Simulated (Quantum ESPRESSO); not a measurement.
## AlN (F-43m): functionals and potentials for phonons

How much do the vibrations of AlN (F-43m) move from one level of theory to another?

Program: Quantum ESPRESSO 7.5. Level of theory: DFT LDA, scalar-relativistic, plane waves, PseudoDojo norm-conserving pseudopotentials. Results are calculated unless marked as measured.

## (1) The structure

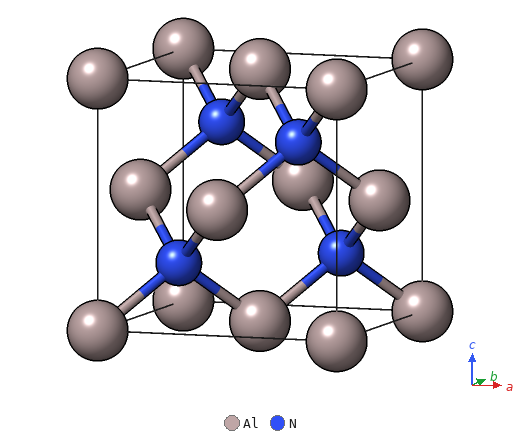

The starting structure, seen slightly off an axis (aluminium light grey, nitrogen blue). This picture shows the conventional cell, with its axes. Bonds to atoms that aren't drawn are left out. Some periodic images of atoms are drawn too.

## (2) A probe with smearing

Before anything dear is run, a loose run with smearing shows whether this is a metal and how far the cell is from rest.

Contents of probe.in:

```
 &control
    calculation='scf',
    prefix='x',
    outdir='./tmp',
    pseudo_dir='./pseudo',
    tprnfor=.true.,
    tstress=.true.,
    verbosity='high',
 /
 &system
    ibrav=0,
    nat=2,
    ntyp=2,
    ecutwfc=84.0,
    occupations='smearing',
    smearing='gaussian',
    degauss=0.01,
 /
 &electrons
    conv_thr=1.0d-07,
    mixing_beta=0.7,
    electron_maxstep=100,
 /
ATOMIC_SPECIES
 Al     26.9815  Al.upf
 N      14.0070  N.upf
CELL_PARAMETERS angstrom
     0.000000000    2.183993560    2.183993560
     2.183993560    0.000000000    2.183993560
     2.183993560    2.183993560    0.000000000
ATOMIC_POSITIONS crystal
 Al     0.000000000   0.000000000   0.000000000
 N      0.750000000   0.750000000   0.750000000
K_POINTS automatic
 8 8 8 0 0 0
```

Command:

```console
> OMP_NUM_THREADS=1 mpirun -n 4 pw.x -nk 4 -in probe.in > probe.out
```

The log of the run:

```text
[banners, grids, parts of the stress and lines that vanish by symmetry left out]
Program PWSCF v.7.5
     Message from routine setup:
     using ibrav=0 with symmetry is DISCOURAGED, use correct ibrav instead
[...]
kinetic-energy cutoff     =      84.0000  Ry
     charge density cutoff     =     336.0000  Ry
     scf convergence threshold =      1.0E-07
[...]
Exchange-correlation= SLA  PW   NOGX NOGC
                           (   1   4   0   0   0   0   0)
[...]
24 Sym. Ops. (no inversion) found
[...]
(     0          1          0      )
                  (     0          0          1      )
[...]
( -0.0000000  1.0000000  0.0000000 )
                  ( -0.0000000  0.0000000  1.0000000 )
[...]
(     1          0         -1      )
                  (     0          0         -1      )
[...]
(  0.0000000  1.0000000 -0.0000000 )
[...]
(     1         -1          0      )
                  (     0         -1          0      )
[...]
(  0.0000000 -0.0000000  1.0000000 )
                  (  0.0000000 -1.0000000  0.0000000 )
[...]
number of k points=    29  Gaussian smearing, width (Ry)=  0.0100
[...]
End of self-consistent calculation
[...]
the Fermi energy is     9.0384 ev
!    total energy              =     -25.68364350 Ry
[...]
convergence has been achieved in   9 iterations
[...]
atom    1 type  1   force =     0.00000000    0.00000000    0.00000000
     atom    2 type  2   force =     0.00000000    0.00000000    0.00000000
[...]
Total force =     0.000000     Total SCF correction =     0.000000
[...]
total   stress  (Ry/bohr**3)                   (kbar)     P=      -48.31
[...]
XML data file, charge density, pseudopotentials, collected wavefunctions

   JOB DONE.
```

The job ended after 4.4 s (4 MPI ranks of Intel Xeon at 2.70GHz, shared host; 16 s of CPU time).

Read from the output:

| Quantity | Value |
| --- | --- |
| volume per atom | 10.42 Å³ |
| pressure | -4.831 GPa |
| gap on the k-mesh | 3.258 eV |

A gap of 3.3 eV opens on this mesh, so the crystal is taken as an insulator; the start stands at -4.8 GPa.

## (3) Relaxing the cell and atoms

The relaxation runs at a cutoff a fifth above that of the response, since stress converges more slowly with the basis than frequencies do. Forces and stress are brought to rest with tight thresholds.

Contents of relax.in:

```
 &control
    calculation='vc-relax',
    prefix='x',
    outdir='./tmp',
    pseudo_dir='./pseudo',
    tprnfor=.true.,
    tstress=.true.,
    forc_conv_thr=2.0d-05,
    etot_conv_thr=1.0d-07,
    nstep=40,
 /
 &system
    ibrav=0,
    nat=2,
    ntyp=2,
    ecutwfc=101,
    occupations='fixed',
    nbnd=6,
 /
 &electrons
    conv_thr=1.0d-11,
    mixing_beta=0.7,
    electron_maxstep=100,
 /
 &ions
 /
 &cell
    press_conv_thr=0.2,
 /
ATOMIC_SPECIES
 Al     26.9815  Al.upf
 N      14.0070  N.upf
CELL_PARAMETERS angstrom
     0.000000000    2.183993560    2.183993560
     2.183993560    0.000000000    2.183993560
     2.183993560    2.183993560    0.000000000
ATOMIC_POSITIONS crystal
 Al     0.000000000   0.000000000   0.000000000
 N      0.750000000   0.750000000   0.750000000
K_POINTS automatic
 8 8 8 0 0 0
```

Command:

```console
> OMP_NUM_THREADS=1 mpirun -n 4 pw.x -nk 4 -in relax.in > relax.out
```

The log of the run:

```text
[banners, grids, parts of the stress and lines that vanish by symmetry left out]
[banner, memory and clock lines left out]
Program PWSCF v.7.5

[...]
kinetic-energy cutoff     =     101.0000  Ry
     charge density cutoff     =     404.0000  Ry
     scf convergence threshold =      1.0E-11
[...]
energy convergence thresh.=      1.0E-07
     force convergence thresh. =      2.0E-05
     press convergence thresh. =      2.0E-01
     Exchange-correlation= SLA  PW   NOGX NOGC
                           (   1   4   0   0   0   0   0)
[...]
24 Sym. Ops. (no inversion) found
[...]
number of k points=    29
[...]
End of self-consistent calculation
[...]
highest occupied, lowest unoccupied level (ev):     6.6468    9.9053
!    total energy              =     -25.68367886 Ry
[...]
convergence has been achieved in  15 iterations
[...]
atom    1 type  1   force =    -0.00000000    0.00000000   -0.00000000
     atom    2 type  2   force =     0.00000000   -0.00000000    0.00000000
     Total force =     0.000000     Total SCF correction =     0.000000
[...]
total   stress  (Ry/bohr**3)                   (kbar)     P=      -48.35
[...]
number of bfgs steps    =   0
[...]
CELL_PARAMETERS (angstrom)
[...]
ATOMIC_POSITIONS (crystal)
Al               0.0000000000       -0.0000000000        0.0000000000
N                0.7500000000        0.7500000000        0.7500000000
[...]
New effective cutoffs (rho, wfc):  409.99  102.67
[...]
End of self-consistent calculation
[...]
highest occupied, lowest unoccupied level (ev):     6.9046   10.1754
!    total energy              =     -25.68424014 Ry
[...]
convergence has been achieved in   9 iterations
[...]
atom    1 type  1   force =     0.00000000    0.00000000    0.00000000
     atom    2 type  2   force =     0.00000000   -0.00000000   -0.00000000
     Total force =     0.000000     Total SCF correction =     0.000000
[...]
total   stress  (Ry/bohr**3)                   (kbar)     P=        1.33
[...]
number of bfgs steps    =   1
[...]
CELL_PARAMETERS (angstrom)
[...]
ATOMIC_POSITIONS (crystal)
Al               0.0000000000       -0.0000000000        0.0000000000
N                0.7500000000        0.7500000000        0.7500000000
[...]
New effective cutoffs (rho, wfc):  409.81  102.63
[...]
End of self-consistent calculation
[...]
highest occupied, lowest unoccupied level (ev):     6.8977   10.1682
!    total energy              =     -25.68424053 Ry
[...]
convergence has been achieved in   9 iterations
[...]
atom    1 type  1   force =     0.00000000   -0.00000000   -0.00000000
     atom    2 type  2   force =    -0.00000000    0.00000000    0.00000000
     Total force =     0.000000     Total SCF correction =     0.000000
[...]
total   stress  (Ry/bohr**3)                   (kbar)     P=       -0.05
[...]
number of bfgs steps    =   2
[...]
small trust_radius: resetting bfgs history
[...]
CELL_PARAMETERS (angstrom)
[...]
ATOMIC_POSITIONS (crystal)
Al              -0.0000000000       -0.0000000000        0.0000000000
N                0.7500000000        0.7500000000        0.7500000000
[...]
New effective cutoffs (rho, wfc):  409.82  102.63
[...]
End of self-consistent calculation
[...]
highest occupied, lowest unoccupied level (ev):     6.8980   10.1685
!    total energy              =     -25.68424053 Ry
[...]
convergence has been achieved in   6 iterations
[...]
atom    1 type  1   force =     0.00000000   -0.00000000    0.00000000
     atom    2 type  2   force =    -0.00000000   -0.00000000    0.00000000
     Total force =     0.000000     Total SCF correction =     0.000000
[...]
total   stress  (Ry/bohr**3)                   (kbar)     P=        0.00
[...]
bfgs converged in   4 scf cycles and   3 bfgs steps
[...]
End of BFGS Geometry Optimization
     Final enthalpy           =     -25.6842405333 Ry
     File ./tmp/x.bfgs deleted, as requested
[...]
CELL_PARAMETERS (angstrom)
[...]
ATOMIC_POSITIONS (crystal)
Al              -0.0000000000       -0.0000000000        0.0000000000
N                0.7500000000        0.7500000000        0.7500000000
[...]
Final scf calculation at the relaxed structure.
[...]
kinetic-energy cutoff     =     101.0000  Ry
     charge density cutoff     =     404.0000  Ry
     scf convergence threshold =      1.0E-13
[...]
press convergence thresh. =      2.0E-01
     Exchange-correlation= SLA  PW   NOGX NOGC
                           (   1   4   0   0   0   0   0)
[...]
24 Sym. Ops. (no inversion) found
[...]
number of k points=    29
[...]
c_bands:  1 eigenvalues not converged
     c_bands:  1 eigenvalues not converged
[...]
End of self-consistent calculation
[...]
highest occupied, lowest unoccupied level (ev):     6.8980   10.1685
!    total energy              =     -25.68423497 Ry
[...]
convergence has been achieved in  21 iterations
[...]
atom    1 type  1   force =     0.00000000    0.00000000    0.00000000
     atom    2 type  2   force =    -0.00000000    0.00000000   -0.00000000
     Total force =     0.000000     Total SCF correction =     0.000000
[...]
total   stress  (Ry/bohr**3)                   (kbar)     P=        0.02
[...]
XML data file, charge density, pseudopotentials, collected wavefunctions
```

It took 25 s on 4 MPI ranks.

The steps of the relaxation:

| step | energy less that of the first step (eV) | largest force (eV/Å) | pressure (GPa) | volume (Å³) |
| --- | --- | --- | --- | --- |
| 1 | 0.0000 | 0.0000 | -4.83 | 20.83 |
| 2 | -0.0076 | 0.0000 | 0.13 | 20.33 |
| 3 | -0.0076 | 0.0000 | -0.01 | 20.34 |
| 4 | -0.0076 | 0.0000 | 0.00 | 20.34 |
| 5 | -0.0076 | 0.0000 | 0.00 | 20.34 |

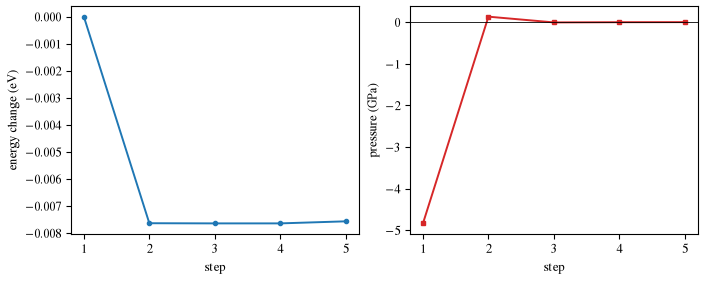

Energy and pressure along the relaxation.

```
conventional cell, symmetrised  before  after  change
                         a (Å)   4.368  4.333  -0.8 %
                         b (Å)   4.368  4.333  -0.8 %
                         c (Å)   4.368  4.333  -0.8 %
              volume (Å³/atom)   10.42  10.17  -2.4 %
```

Final coordinates:

```xyz
2
Lattice="0.0000 2.1665 2.1665 2.1665 0.0000 2.1665 2.1665 2.1665 0.0000" Properties=species:S:1:pos:R:3 pbc="T T T"
Al    0.0000    0.0000    0.0000
N     3.2498    3.2498    3.2498
```

The last row of the table of steps is pw.x's closing run on a basis chosen anew for the final cell, so its energy can jump.

Numbers from this step:

| Property | Result |
| --- | --- |
| volume per atom | 10.17 Å³ |
| pressure | 0.002 GPa |
| gap on the k-mesh | 3.271 eV |

The volume changes by -2.4 % from the cell with which this run began.

## (4) Ground state

The response is built on this ground state, so it is converged far tighter than an energy would need. With a gap, occupations are fixed, which also allows the response to an electric field.

Contents of scf.in:

```
 &control
    calculation='scf',
    prefix='x',
    outdir='./tmp',
    pseudo_dir='./pseudo',
    tprnfor=.true.,
    tstress=.true.,
 /
 &system
    ibrav=0,
    nat=2,
    ntyp=2,
    ecutwfc=84.0,
    occupations='fixed',
    nbnd=6,
 /
 &electrons
    conv_thr=1.0d-12,
    mixing_beta=0.7,
    electron_maxstep=100,
 /
ATOMIC_SPECIES
 Al     26.9815  Al.upf
 N      14.0070  N.upf
CELL_PARAMETERS angstrom
     0.000000000    2.166501354    2.166501354
     2.166501354    0.000000000    2.166501354
     2.166501354    2.166501354    0.000000000
ATOMIC_POSITIONS crystal
 Al     0.000000000   0.000000000   0.000000000
 N      0.750000000   0.750000000   0.750000000
K_POINTS automatic
 8 8 8 0 0 0
```

Command:

```console
> OMP_NUM_THREADS=1 mpirun -n 4 pw.x -nk 4 -in scf.in > scf.out
```

The log of the run:

```text
[banners, grids, parts of the stress and lines that vanish by symmetry left out]
[banner, memory and clock lines left out]
Program PWSCF v.7.5

[...]
kinetic-energy cutoff     =      84.0000  Ry
     charge density cutoff     =     336.0000  Ry
     scf convergence threshold =      1.0E-12
[...]
Exchange-correlation= SLA  PW   NOGX NOGC
                           (   1   4   0   0   0   0   0)
[...]
24 Sym. Ops. (no inversion) found
[...]
number of k points=    29
[...]
End of self-consistent calculation
[...]
highest occupied, lowest unoccupied level (ev):     6.8981   10.1686
!    total energy              =     -25.68419865 Ry
[...]
convergence has been achieved in  15 iterations
[...]
atom    1 type  1   force =    -0.00000000    0.00000000    0.00000000
     atom    2 type  2   force =     0.00000000    0.00000000   -0.00000000
     Total force =     0.000000     Total SCF correction =     0.000000
[...]
total   stress  (Ry/bohr**3)                   (kbar)     P=        0.12
[...]
XML data file, charge density, pseudopotentials, collected wavefunctions
```

Elapsed: 5.5 s, on 4 MPI ranks; 21 s of CPU time.

Numbers from this step:

```
pressure          : 0.01200 GPa
gap on the k-mesh : 3.270 eV
```

The cell stands at 0.012 GPa, close enough for phonons.

(Part 1 of 4 ends here.)

[Host names and launcher messages were left out of these logs when they were recorded.]

[Logs are printed without paths, hosts, clocks, repeated set-up lines and the standing remarks that a program may print on its own settings, such as how far it seeks lower states.]

[Hosts, paths, dates, database ids (printed as entryN), source tags and the programs' standing remarks are cut or masked in the printed files.]
